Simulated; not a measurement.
# Atoms in ZrCl

ZrCl, trigonal, space group R3̄m (No. 166), with a = 3.363 Å and c = 26.162 Å. The picture shows the structure after relaxing cell and atoms with LDA.

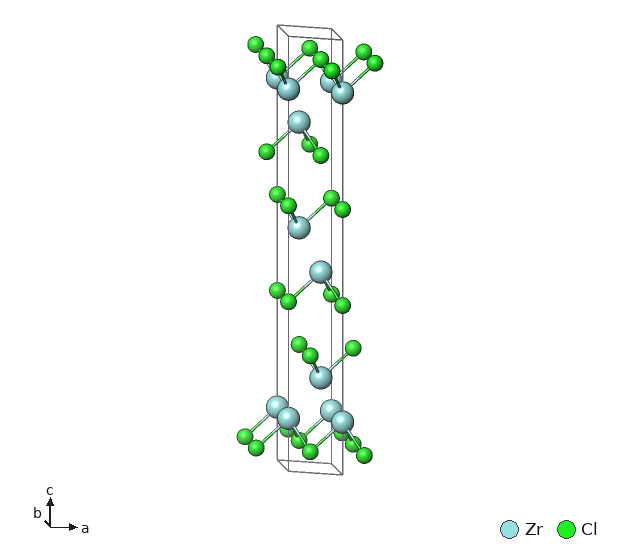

The frame is the conventional cell. Atoms beyond the cell are drawn where they complete the neighbours of those inside.

## Exercises

1. How many Cl atoms surround each Zr, and how far away?
2. And seen from Cl: to which atoms is it bound?
3. Which formula do these two numbers give?

## Answers

1. Three Cl, 2.58 Å away.
2. To three Zr.
3. Each Zr has 3 bonds to Cl and each Cl has 3 to Zr, so there is 3/3 = 1 Cl for each Zr: ZrCl.

Whether ZrCl takes this structure at room conditions isn't tested here.

Run time: 2.7 min on 1 thread of Intel Xeon Platinum 8259CL at 2.50GHz (Skylake/Cascade Lake), shared host (cell relaxation, LDA, ZrCl, 4 atoms, k-mesh 13×13×13, cutoff 420 eV).
